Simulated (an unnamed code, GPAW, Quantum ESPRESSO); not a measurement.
# The (100) face of CsCl-type TiAl (slab Ti2Al3): surface electronic structure, part 2 of 7

How far below the vacuum do the levels of the (100) face of CsCl-type TiAl (slab Ti2Al3) lie, and where along the normal do they sit?

unnamed code, Quantum ESPRESSO 7.5 and GPAW 26.7.0; DFT, LDA, plane-wave PAW, default files, scalar-relativistic (the session's first sound run).

So far, work function, upper face (eV): step 3 (relaxation) 3.52.

## (4) Layer-resolved bands, DOS and potential

This is the main run. States are solved along the surface zone's path and weighed by where they lie along the normal, since photoemission sees the top layers.

The input, input.yaml:

```yaml
crystal:
  lattice:
    - [3.179064, 0.0, 0.0]
    - [0.0, 3.179064, 0.0]
    - [0.0, 0.0, 20.358128]
  atoms:
    - { symbol: Al, position: [0.5, 0.5, 0.6438617199] }
    - { symbol: Ti, position: [1.0, 1.0, 0.5747745698] }
    - { symbol: Al, position: [0.5, 0.5, 0.5] }
    - { symbol: Ti, position: [1.0, 1.0, 0.4252254302] }
    - { symbol: Al, position: [0.5, 0.5, 0.3561382801] }
kpoints:
  mp_grid: { grid: [12, 12, 1] }
scf:
  occupations: { method: fermi_dirac, width: 0.05 }
  n_extra_bands: 8
hamiltonian:
  xc: lda
  pseudopotentials: { kind: paw }
output:
  forces: true
  write_potential: true
  volumetric_format: []
  efg: { contact_densities: true }
  dos:
    projected: true
    de: 0.05
    e_range: [-30, 12]
    method: { smearing: { sigma: 0.15, scheme: gaussian } }
  eigenstates:
    kpoints:
      - [0.5, 0.5, 0.0]
      - [0.475, 0.475, 0.0]
      - [0.45, 0.45, 0.0]
      - [0.425, 0.425, 0.0]
      - [0.4, 0.4, 0.0]
      - [0.375, 0.375, 0.0]
      # [... 40 more points ...]
      - [0.5, 0.42857143, 0.0]
      - [0.5, 0.46428571, 0.0]
    e_range: [-8.0, 4.0]
    unfold:
      supercell_matrix: [[1, 0, 0], [0, 1, 0], [0, 0, 1]]
      layers:
        axis: 3
        edges: [0.159656, 0.443919, 0.444019, 0.555981, 0.556081, 0.840343]
```

Command:

```
$ dft run input.yaml --threads 8 --pin off --max-ram 14336MiB --backend cpu --events-out ev --progress --plain --runs-dir out
```

Numbers of over 12 decimals in the logs are rounded to 6 here.

Output:

```text
[...]
Crystal: 5 atoms, lattice volume = 205.748 Å³
Basis set: ecut = 420 eV, 4037 PW (Γ)
Bands: 25, of which v1, the nominal top of the filled ones, is band 17 counted from 1 (16 counted from 0)
Symmetry: 16 space group operations
[...]
k-points: 28 of 144
[...]
SCF iter   1: F=—  HF=-6439.051736 eV  |F-HF|=—  |Δ(HF+E_count)|=         —  Δρ=6.22e-3  dr2=3.40e-1  ethr=1.77e-3  ⟨swp⟩=8.7  Hψ=3868  notcnv=0
[...]
SCF iter   8: F=-6439.018586 eV  HF=-6439.018586 eV  |F-HF|=5.23e-8  |Δ(HF+E_count)|=   2.71e-7  Δρ=1.77e-6  dr2=5.14e-9  ethr=3.03e-10  ⟨swp⟩=10.3  Hψ=4325  notcnv=0
SCF 1 converged in 8 iterations: F = -6439.018586 eV  dr2 = 5.14e-9
[...]
SCF converged after 8 iterations
Free energy (F): -6439.018586 eV
[...]
Internal energy: -6438.968401 eV  (E = F + TS)
E sigma→0 (E₀):  -6438.993493 eV
Entropy (-TS):   -0.050185 eV (-10.037 meV/atom)
Fermi energy:    1.975660 eV
[...]
--- Forces (eV/Å), atoms counted from 1 ---
  atom   1  Al     0.00000000     0.00000000     0.00202766
  atom   2  Ti     0.00000000     0.00000000     0.00326489
  atom   3  Al    -0.00000000    -0.00000000     0.00000000
  atom   4  Ti     0.00000000     0.00000000    -0.00326489
  atom   5  Al     0.00000000     0.00000000    -0.00202766
  max |Σ_I F_I| component: 4.34e-19 eV/Å
[...]
atom   1  Al V_zz =    +3.438644   η = 0.0000   by run symmetry: allowed
            electrostatic potential = -1222.826181 V   contact ρ = 9988.583437 e/Å³
  atom   2  Ti V_zz =    +2.077157   η = 0.0000   by run symmetry: allowed
            electrostatic potential = -2520.004050 V   contact ρ = 56418.787948 e/Å³
  atom   3  Al V_zz =    +0.223434   η = 0.0000   by run symmetry: allowed
            electrostatic potential = -1223.728801 V   contact ρ = 9985.617964 e/Å³
  atom   4  Ti V_zz =    +2.077157   η = 0.0000   by run symmetry: allowed
            electrostatic potential = -2520.004050 V   contact ρ = 56418.787948 e/Å³
  atom   5  Al V_zz =    +3.438644   η = 0.0000   by run symmetry: allowed
            electrostatic potential = -1222.826181 V   contact ρ = 9988.583437 e/Å³
--- Band table (eV; the first three rows and the last of 28) ---
  k-point 0: bands = [... 13 lower, 0.6280, 1.1452, 2.3570, 2.3570, 3.0484, 3.2779, 3.2779, 3.3450, ... 4 higher]
  k-point 1: bands = [... 13 lower, 0.5974, 1.1446, 2.1562, 2.3862, 3.0435, 3.1717, 3.2872, 3.4770, ... 4 higher]
  k-point 2: bands = [... 13 lower, 0.4369, 1.0691, 1.7699, 2.4657, 2.6908, 3.1466, 3.2443, 3.3561, ... 4 higher]
  k-point 27: bands = [... 13 lower, 0.2492, 0.4809, 0.4809, 1.2896, 2.3639, 3.1923, 3.3060, 3.7979, ... 4 higher]
```

Run time: 5.9 s. Hardware: 8 threads of Arm Neoverse N1, shared host; peak memory 0.72 GiB; 40 s of CPU time.

Numbers from this step:

| Property | Result |
| --- | --- |
| free energy | -6439.0186 eV |
| energy at zero smearing | -6438.9935 eV |
| smearing term TS | 0.05019 eV |
| Fermi energy | 1.976 eV |
| share of occupied states in no projected shell | 0.0148 of the occupied states in the window |
| DOS at the Fermi level | 5.729 states/eV/cell |
| work function, upper face | 3.528 eV |
| work function, lower face | 3.528 eV |

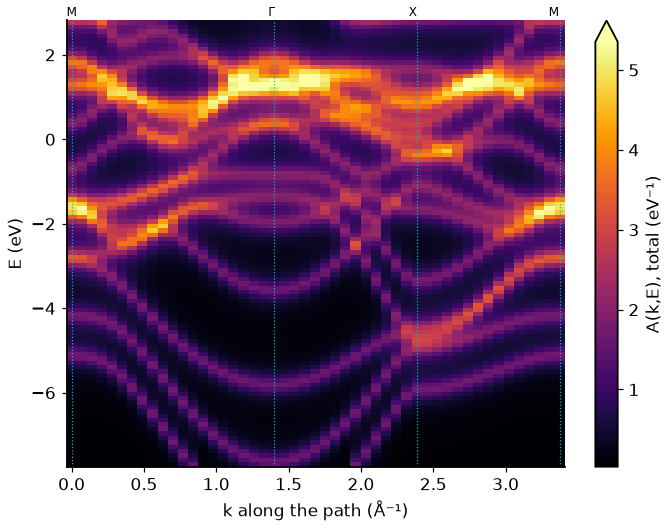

A(k,E), total over k along the path and E. Zero: Fermi level.

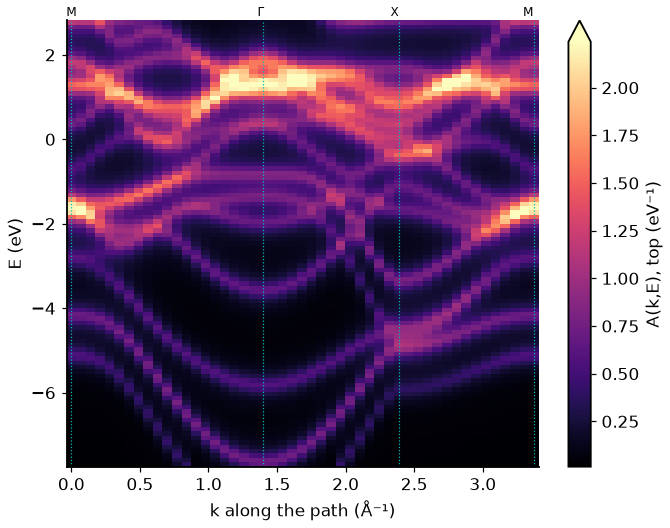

A(k,E), top over k along the path and E. Zero: Fermi level.

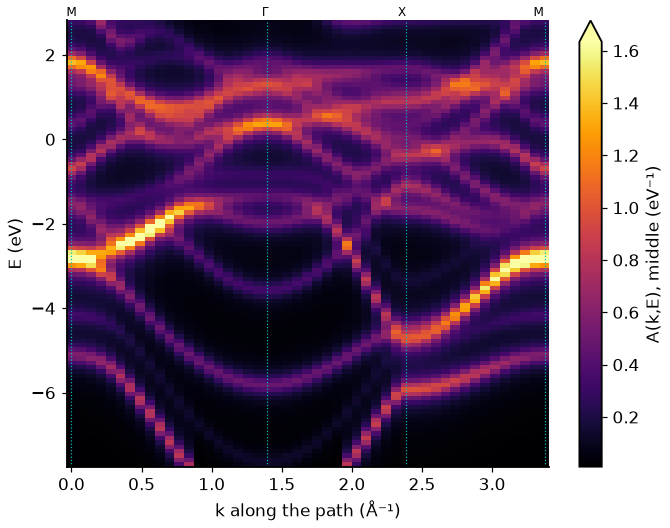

A(k,E), middle over k along the path and E. Zero: Fermi level.

Peaks of A(k,E) at the labelled points: for each region the eleven nearest the zero at most, each over 6 % of that point's highest, and the highest may be left out; weight and spread sum the levels within three half widths or 0.3 eV, so near peaks share levels. Peaks of the spectral function, the first 40 of 79 rows:

| point | weight on | E (eV) | A (1/eV) | weight near the peak | rms spread of levels (eV) |
| --- | --- | --- | --- | --- | --- |
| M | total | -5.12 | 1.715 | 1 | 0 |
| M | total | -4.18 | 1.784 | 1 | 0 |
| M | total | -2.82 | 3.439 | 2 | 0 |
| M | total | -1.6 | 4.99 | 4 | 0.116 |
| M | total | -0.7 | 2.044 | 1 | 0 |
| M | total | 0.4 | 1.968 | 1 | 0 |
| M | total | 1.28 | 3.52 | 4 | 0.277 |
| M | total | 1.82 | 3.77 | 3 | 0.232 |
| M | top | -5.1 | 0.565 | 0.326 | 0 |
| M | top | -4.18 | 0.722 | 0.418 | 0 |
| M | top | -2.8 | 0.609 | 0.313 | 0 |
| M | top | -1.66 | 2.224 | 1.806 | 0.116 |
| M | top | -0.7 | 0.567 | 0.238 | 0 |
| M | top | 0.4 | 0.759 | 0.386 | 0 |
| M | top | 1.28 | 1.509 | 1.486 | 0.273 |
| M | top | 1.82 | 1.192 | 1.021 | 0.243 |
| M | middle | -5.12 | 0.584 | 0.346 | 0 |
| M | middle | -4.18 | 0.34 | 0.164 | 0 |
| M | middle | -2.82 | 2.219 | 1.372 | 0 |
| M | middle | -1.52 | 0.625 | 0.385 | 0.105 |
| M | middle | -0.68 | 0.912 | 0.525 | 0 |
| M | middle | 0.38 | 0.45 | 0.228 | 0 |
| M | middle | 1.82 | 1.381 | 0.955 | 0.171 |
| Γ | total | -7.64 | 1.627 | 1 | 0 |
| Γ | total | -5.82 | 1.645 | 1 | 0 |
| Γ | total | -3.58 | 1.679 | 1 | 0 |
| Γ | total | -1.96 | 1.874 | 1 | 0 |
| Γ | total | -1.34 | 2.06 | 2 | 0.259 |
| Γ | total | -0.84 | 2.027 | 2 | 0.259 |
| Γ | total | 0.38 | 3.664 | 2 | 0 |
| Γ | total | 1.32 | 5.9 | 6 | 0.294 |
| Γ | total | 1.82 | 3.722 | 5 | 0.262 |
| Γ | top | -7.64 | 0.746 | 0.461 | 0 |
| Γ | top | -5.82 | 0.576 | 0.348 | 0 |
| Γ | top | -3.58 | 0.666 | 0.398 | 0 |
| Γ | top | -1.96 | 0.687 | 0.362 | 0 |
| Γ | top | -1.34 | 0.808 | 0.829 | 0.258 |
| Γ | top | -0.84 | 0.86 | 0.829 | 0.258 |
| Γ | top | 0.38 | 1.166 | 0.607 | 0 |
| Γ | top | 1.32 | 2.425 | 2.56 | 0.299 |

The DOS has structure finer than the step of the table below, so its rows give means over 1 eV, whole bins alone (the curve runs from -10.8 to 2.52 eV). Peaks (eV: height): total -5.3: 2.21, -1.5: 5.85, 0.0: 5.92, 1.2: 8.29; Ti 3d -1.5: 2.79, -0.9: 2.36, 0.0: 4.67, 0.7: 5.20; Al 3p -1.6: 2.80, 1.3: 2.28; Al 3s -7.2: 0.512, -6.5: 0.589, -5.3: 1.11, 1.3: 0.704; Ti 4s -8.5: 0.294, -8.0: 0.275, -7.2: 0.419, -6.6: 0.260.

* holds the states left over by the projection beside any projected weight of its own. The DOS by E, zero at the Fermi level; means over each step; values in states/eV/cell:

| E (eV) | total | Ti 3d | Al 3p | Al 3s | Ti 4s | Ti 4p* |
| --- | --- | --- | --- | --- | --- | --- |
| -10 | 0 | 0 | 0 | 0 | 0 | 0 |
| -9 | 0.188 | 6.5e-4 | 0.0163 | 0.0609 | 0.108 | 0.00119 |
| -8 | 0.487 | 0.00591 | 0.0867 | 0.172 | 0.216 | 0.00620 |
| -7 | 0.936 | 0.0332 | 0.237 | 0.377 | 0.272 | 0.0162 |
| -6 | 1.40 | 0.135 | 0.357 | 0.722 | 0.149 | 0.0332 |
| -5 | 1.94 | 0.417 | 0.507 | 0.906 | 0.0718 | 0.0344 |
| -4 | 1.35 | 0.429 | 0.422 | 0.408 | 0.0796 | 0.0166 |
| -3 | 1.90 | 0.586 | 0.926 | 0.201 | 0.147 | 0.0378 |
| -2 | 4.13 | 1.74 | 2.04 | 0.143 | 0.105 | 0.103 |
| -1 | 3.23 | 1.93 | 1.13 | 0.0517 | 0.0178 | 0.102 |
| 0 | 3.95 | 3.10 | 0.551 | 0.0718 | 0.110 | 0.115 |
| 1 | 7.08 | 4.73 | 1.57 | 0.420 | 0.0992 | 0.268 |
| 2 | 3.24 | 1.58 | 1.14 | 0.259 | 0.0294 | 0.226 |

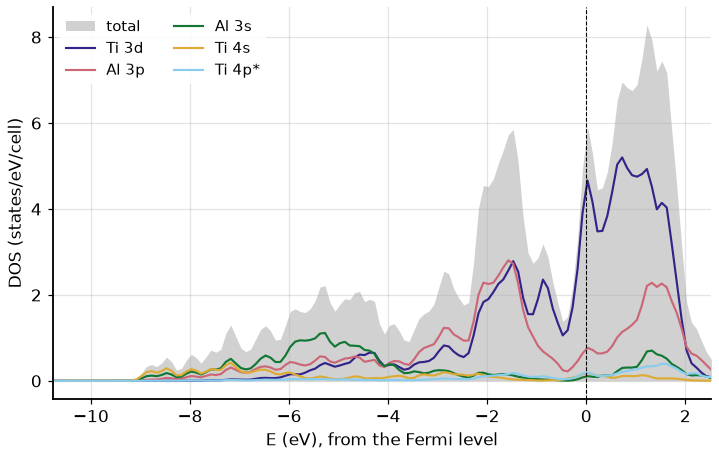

DOS, plotted against E.

This run's widths, added to any smearing of the DOS itself: Gaussian 0.1 eV, Lorentzian 0.05 eV plus 0.03 an eV of depth. The intensity by binding energy, zero at the Fermi level; values in % of the maximum within 13 eV:

| binding energy (eV) | 21.2 eV | 150 eV | 1486.7 eV | 5414.7 eV | 8047.8 eV |
| --- | --- | --- | --- | --- | --- |
| -1 | 0.656 | 0.698 | 0.795 | 0.485 | 0.469 |
| 0 | 62.1 | 62.1 | 45.1 | 16.3 | 14.7 |
| 1 | 62.2 | 64.5 | 47.6 | 13.3 | 10.5 |
| 2 | 62.2 | 69.4 | 72.1 | 35.4 | 32.8 |
| 3 | 23.0 | 27.0 | 49.4 | 39.9 | 40.0 |
| 4 | 14.9 | 17.9 | 50.6 | 47.0 | 47.1 |
| 5 | 15.3 | 20.6 | 88.3 | 86.2 | 85.9 |
| 6 | 7.31 | 11.6 | 75.4 | 80.4 | 81.6 |
| 7 | 2.96 | 5.53 | 48.2 | 56.9 | 59.5 |
| 8 | 1.30 | 2.58 | 28.3 | 35.9 | 38.1 |
| 9 | 0.508 | 0.964 | 11.6 | 15.4 | 16.5 |
| 10 | 0.128 | 0.194 | 1.36 | 1.62 | 1.71 |

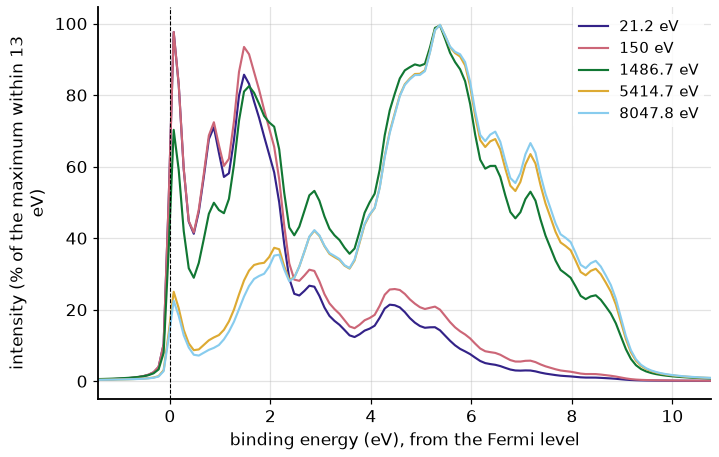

Intensity against binding energy.

Maxima picked by a test of local sharpness, so broad peaks and shoulders can be missing; peaks within 0.45 eV of a curve's cut are left out. Valence peaks, by row:

| photon energy (eV) | binding energy (eV) | height (% of the maximum within 13 eV) | main shell | its share (%) |
| --- | --- | --- | --- | --- |
| 21.2 | 4.4 | 21.44 | Ti 3d | 87.86 |
| 21.2 | 2.8 | 26.92 | Ti 3d | 92.75 |
| 21.2 | 1.5 | 85.89 | Ti 3d | 96.73 |
| 21.2 | 0.85 | 71.78 | Ti 3d | 98.81 |
| 21.2 | 0.1 | 100 | Ti 3d | 99.08 |
| 150 | 5.25 | 20.88 | Ti 3d | 54.75 |
| 150 | 4.45 | 25.78 | Ti 3d | 70.57 |
| 150 | 2.8 | 31.42 | Ti 3d | 77.58 |
| 150 | 1.5 | 93.86 | Ti 3d | 86.41 |
| 150 | 0.85 | 73.02 | Ti 3d | 94.82 |
| 150 | 0.1 | 100 | Ti 3d | 96.73 |
| 1487 | 8.45 | 24.14 | Al 3s | 50.06 |
| 1487 | 7.15 | 52.99 | Al 3s | 63.36 |
| 1487 | 6.45 | 60.56 | Al 3s | 72.95 |
| 1487 | 5.35 | 100 | Al 3s | 84.55 |
| 1487 | 4.9 | 88.65 | Al 3s | 82.93 |
| 1487 | 2.85 | 53.46 | Al 3s | 38.13 |
| 1487 | 1.55 | 82.71 | Ti 3d | 53.69 |
| 1487 | 0.85 | 49.95 | Ti 3d | 77.4 |
| 1487 | 0.1 | 71.77 | Ti 3d | 75.25 |
| 5415 | 8.45 | 31.55 | Ti 4s | 58.39 |
| 5415 | 7.2 | 63.57 | Al 3s | 55.94 |
| 5415 | 6.45 | 67.95 | Al 3s | 69.35 |
| 5415 | 5.35 | 100 | Al 3s | 89.83 |
| 5415 | 2.85 | 42.08 | Al 3s | 51.43 |
| 5415 | 2.1 | 37.79 | Al 3s | 43.85 |
| 5415 | 0.1 | 25.35 | Ti 4s | 42.72 |
| 8048 | 8.45 | 33.78 | Ti 4s | 61.35 |
| 8048 | 7.2 | 66.67 | Al 3s | 53.24 |
| 8048 | 6.45 | 69.99 | Al 3s | 67.21 |
| 8048 | 5.35 | 100 | Al 3s | 89.63 |
| 8048 | 2.85 | 42.23 | Al 3s | 51.13 |
| 8048 | 2.15 | 35.96 | Al 3s | 45.3 |
| 8048 | 0.1 | 22.8 | Ti 4s | 53.44 |

From the Fermi level. Planar mean, electrostatic potential against z:

| z (Å) | planar mean, electrostatic potential (eV) |
| --- | --- |
| 0 | 3.53 |
| 2 | 3.53 |
| 4 | 3.52 |
| 6 | 1.97 |
| 8 | -7.26 |
| 10 | -4.51 |
| 12 | -8.65 |
| 14 | -0.0452 |
| 16 | 3.50 |
| 18 | 3.53 |
| 20 | 3.53 |

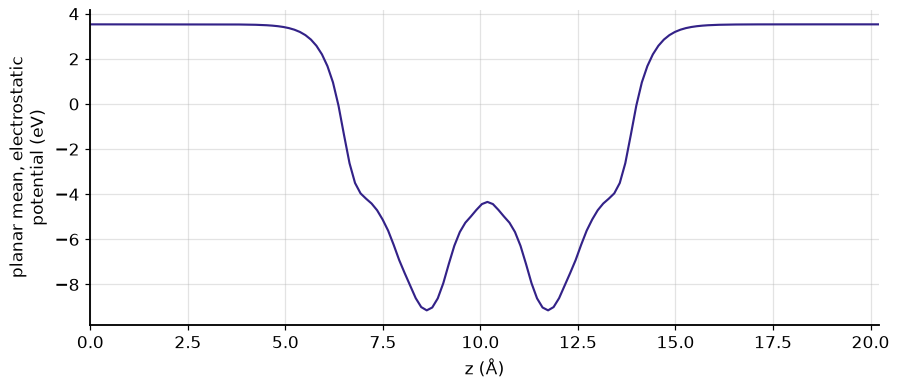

Planar mean, electrostatic potential against z.

Shapes are the site's partial DOS without matrix elements, which overweights lines from ligand s bands. The intensity by emission energy less the core level's binding energy, zero at the Fermi level; read off at these points; values in % of the unpolarised maximum:

| emission energy less the core level's binding energy (eV) | Al K-beta | Al K-beta, E along x | Al K-beta, E along y | Al K-beta, E along z | Al L2,3 | Ti L-alpha |
| --- | --- | --- | --- | --- | --- | --- |
| -10.0 | 0.827 | 0.830 | 0.830 | 0.820 | 0.787 | 0.265 |
| -9.0 | 2.01 | 1.89 | 1.89 | 2.23 | 6.65 | 0.411 |
| -8.0 | 5.57 | 5.53 | 5.53 | 5.66 | 18.2 | 0.846 |
| -7.0 | 11.9 | 11.3 | 11.3 | 13.2 | 37.5 | 2.31 |
| -6.0 | 18.3 | 17.3 | 17.3 | 20.3 | 72.4 | 7.04 |
| -5.0 | 24.3 | 24.1 | 24.1 | 24.6 | 89.4 | 17.7 |
| -4.0 | 24.9 | 29.3 | 29.3 | 16.3 | 41.4 | 19.8 |
| -3.0 | 47.3 | 52.1 | 52.1 | 37.7 | 24.2 | 29.8 |
| -2.0 | 90.8 | 99.5 | 99.5 | 73.6 | 17.1 | 77.6 |
| -1.7 | 99.7 | 111 | 111 | 77.2 | 15.7 | 95.6 |
| -1.0 | 53.4 | 63.1 | 63.1 | 33.9 | 5.29 | 84.3 |
| 0.0 | 15.8 | 17.7 | 17.7 | 10.3 | 3.81 | 65.1 |
| 1.0 | 2.89 | 3.26 | 3.26 | 2.06 | 0.223 | 3.01 |

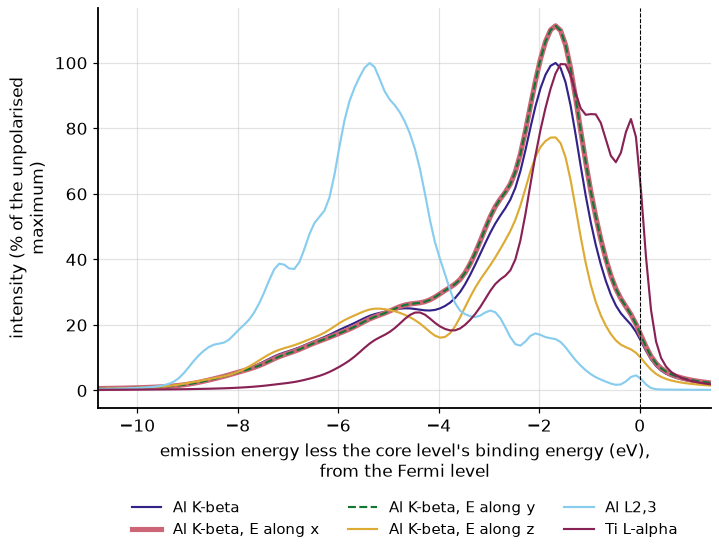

Intensity, plotted against emission energy less the core level's binding energy.

Window up to 2.5 eV. Shell moments, by row:

| element | shell | occupied states an atom | centre of occupied part (eV) | rms width of occupied part (eV) | centre up to the window's top (eV) | rms width up to the window's top (eV) |
| --- | --- | --- | --- | --- | --- | --- |
| Al | 3s | 1.019 | -5.232 | 1.624 | -3.954 | 2.985 |
| Al | 3p | 1.976 | -2.841 | 1.835 | -1.426 | 2.483 |
| Ti | 4s | 0.6068 | -5.653 | 2.445 | -4.758 | 3.198 |
| Ti | 4p* | 0.1979 | -2.612 | 2.084 | -0.2833 | 2.394 |
| Ti | 3d | 3.21 | -1.887 | 1.527 | -0.2841 | 1.783 |

Broadened DOS, unweighted empty DOS against E, zero at the Fermi level; read off at these points:

| E (eV) | broadened DOS, unweighted empty DOS (states/eV/cell) |
| --- | --- |
| -0.93 | 4.8e-5 |
| -0.62 | 0.0103 |
| -0.33 | 0.361 |
| -0.03 | 2.37 |
| 0.07 | 3.25 |
| 0.38 | 5.03 |
| 0.68 | 6.27 |
| 0.97 | 7.08 |
| 1.27 | 7.48 |
| 1.38 | 7.37 |
| 1.68 | 5.85 |
| 1.98 | 3.06 |

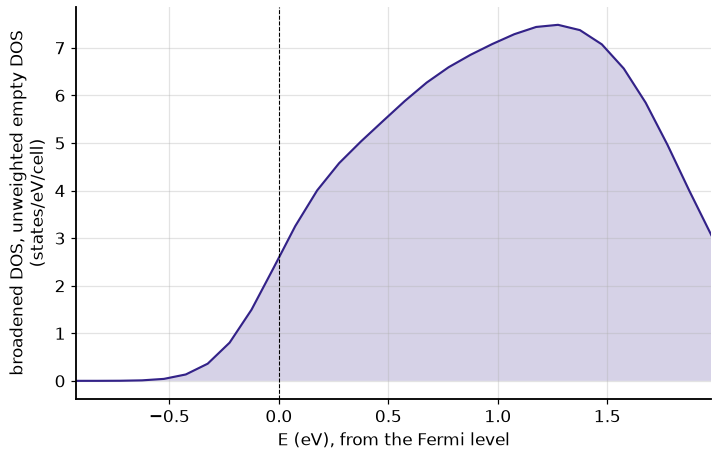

Broadened DOS, unweighted empty DOS against E.

The spectra weight each projected shell by its atomic cross section (Dirac–Hartree–Slater) and angular factor, for unpolarised light with the analyser at 90° from the beam. Broadening, on top of any smearing of the DOS itself: a Gaussian of 0.1 eV and a Lorentzian of 0.05 eV plus 0.03 times the binding energy (full widths), Fermi edge at 77 K. Each atom is damped by exp[−depth/(λ cos θ)], θ = 60° from the normal, λ from the universal curve. Curves are cut 10 eV under the photon energy, above any shell that the free atom's threshold puts out of reach, or at the lower edge of the window: 10.8 eV at 21.2 eV, 10.8 eV at 150 eV, 10.8 eV at 1486.7 eV, 10.8 eV at 5414.7 eV and 10.8 eV at 8047.8 eV. A star in tables and legends marks shells that hold the states left over by the projection (1.5 % of the filled ones), a stand-in for orbitals that the files don't project on. Dipole terms alone, which is rough above 3 keV; no background, satellites or final-state effects.

How the area divides among the shells (%):

| shell | 21.2 eV | 150 eV | 1486.7 eV | 5414.7 eV | 8047.8 eV |
| --- | --- | --- | --- | --- | --- |
| Al 3s | 4.1 | 8.7 | 53.1 | 66.8 | 66.5 |
| Al 3p | 2.2 | 10.1 | 9.7 | 3.3 | 2.2 |
| Ti 4s | 0.8 | 1.3 | 13.5 | 25.9 | 29.1 |
| Ti 3d | 92.7 | 79.7 | 22.8 | 3.5 | 1.8 |

Cross sections used, in Mb an electron:

| shell | 21.2 eV | 150 eV | 1486.7 eV | 5414.7 eV | 8047.8 eV |
| --- | --- | --- | --- | --- | --- |
| Al 3s | 0.15 | 0.028 | 3.5e-4 | 1.3e-5 | 4.3e-6 |
| Al 3p | 0.070 | 0.018 | 4.0e-5 | 4.4e-7 | 1.0e-7 |
| Ti 4s | 0.081 | 0.013 | 2.3e-4 | 1.3e-5 | 4.7e-6 |
| Ti 3d | 2.5 | 0.16 | 9.2e-5 | 4.4e-7 | 7.8e-8 |

(Continued in part 3 of 7.)

[Logs are printed without paths, hosts, clocks, repeated set-up lines and the standing remarks that a program may print on its own settings, such as how far it seeks lower states.]

[Hosts, paths, dates, database ids (printed as entryN), source tags and the programs' standing remarks are cut or masked in the printed files.]

[Maps of the electrostatic potential energy from the unnamed code leave out the sawtooth potential of an applied field or a dipole correction, so their vacuum need not be flat; work functions include it.]
